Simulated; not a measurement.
# GaP: what the fields show

Input

```
crystal:
  lattice:
    - [3.6880501292, 0.0, 0.0]
    - [-1.8440250646, 3.1939451023, 0.0]
    - [0.0, 0.0, 6.5862500392]
  atoms:
    - { symbol: Ga, position: [0.6666666667, 0.3333333333, 0.50005449] }
    - { symbol: Ga, position: [0.3333333333, 0.6666666667, 5.449e-05] }
    - { symbol: P, position: [0.6666666667, 0.3333333333, 0.87394551] }
    - { symbol: P, position: [0.3333333333, 0.6666666667, 0.37394551] }
basis:
  ecutwfc: 420
kpoints:
  mp_grid: { grid: [12, 12, 4] }
hamiltonian:
  xc: lda
scf:
  occupations: { method: gaussian, width: 0.05 }
output:
  forces: true
  stress: true
  eigenvalues: true
  write_density: true
  write_potential: true
  elf: true
  volumetric_format: npy
```

Command:

```sh
dft run input.yaml --threads 1 --pin off --max-ram 2560MiB --backend cpu --events-out ev --progress --plain --runs-dir out
```

Below, planes, directions and counts refer to the conventional cell (a = 3.69 Å, b = 3.69 Å, c = 6.59 Å, α = 90.00°, β = 90.00°, γ = 120.00°).

Space group P6₃mc; a structure from a database of computed crystals, not necessarily the ambient phase; changed on purpose from its base cell (strain -0.040 along x and y, +0.040 along z, atoms carried along); not relaxed (largest force 0.6 eV/Å).

Level of theory: DFT LDA, scalar-relativistic, plane waves, PAW.

Core electrons are frozen (PAW), and the valence fields are smoothed inside the atomic spheres.

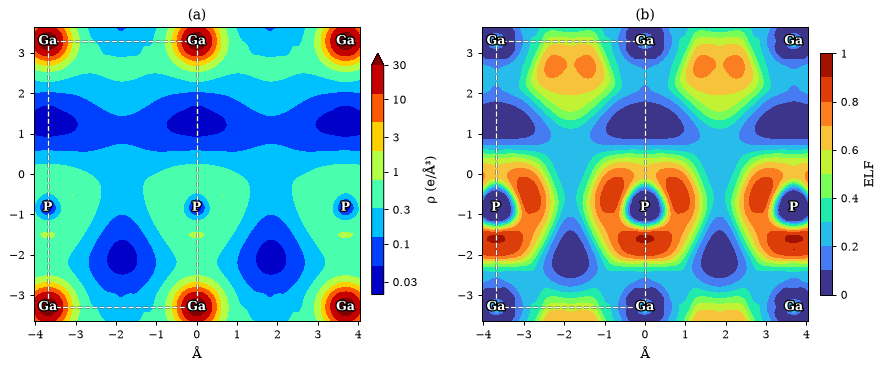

Figure 1. (a) valence pseudo-density; (b) electron localisation function on the (100) plane of the conventional cell.

Interpret the plot.

Answer. The section cuts through Ga and P sites. Ga–P (2.46 Å): the density is about 0.44 e/Å³ at the midpoint; the ELF peaks at about 0.95 in the valence shell of P, 0.8 Å from its nucleus, and is about 0.75 at the midpoint. Between the atoms the lowest density in this plane is 0.03 e/Å³.

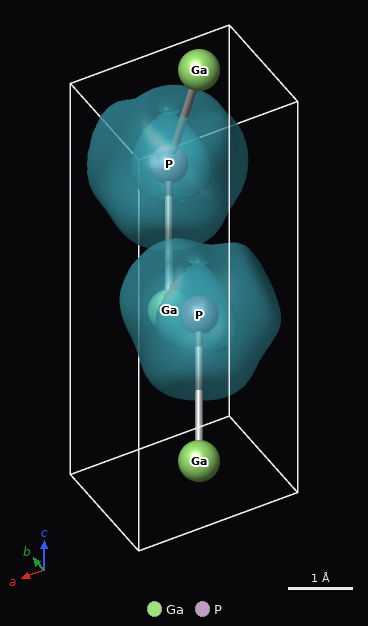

Figure 2. Isosurface of the ELF at 0.65 (cyan), seen at an oblique angle. Only the valence region is drawn (cores and ρ < 0.01 e/Å³ removed). Sticks mark near contacts.

Where are the electrons localised?

Answer. The surface consists of two regions on P in which the atom's valence shell and bonds are merged, counted in one cell of 4 atoms. Regions shared between cells count once. Profiles from the grid: Ga–P (2.29 Å): the ELF peaks at about 0.90 in the valence shell of P, 0.9 Å from its nucleus, and is about 0.75 at the midpoint.

Does the calculation give a band gap?

Answer. It is gapped, with a Kohn–Sham gap of 1.2 eV on the k-point mesh, an upper bound to the gap of this method.

Cost: the LDA single point behind this (4 atoms in its input) took 22 s of wall time on one thread of Intel Xeon at 2.5 GHz (Skylake/Cascade Lake), with a peak memory of 0.37 GiB. The host was shared, so the time is rough. The program was a development build.
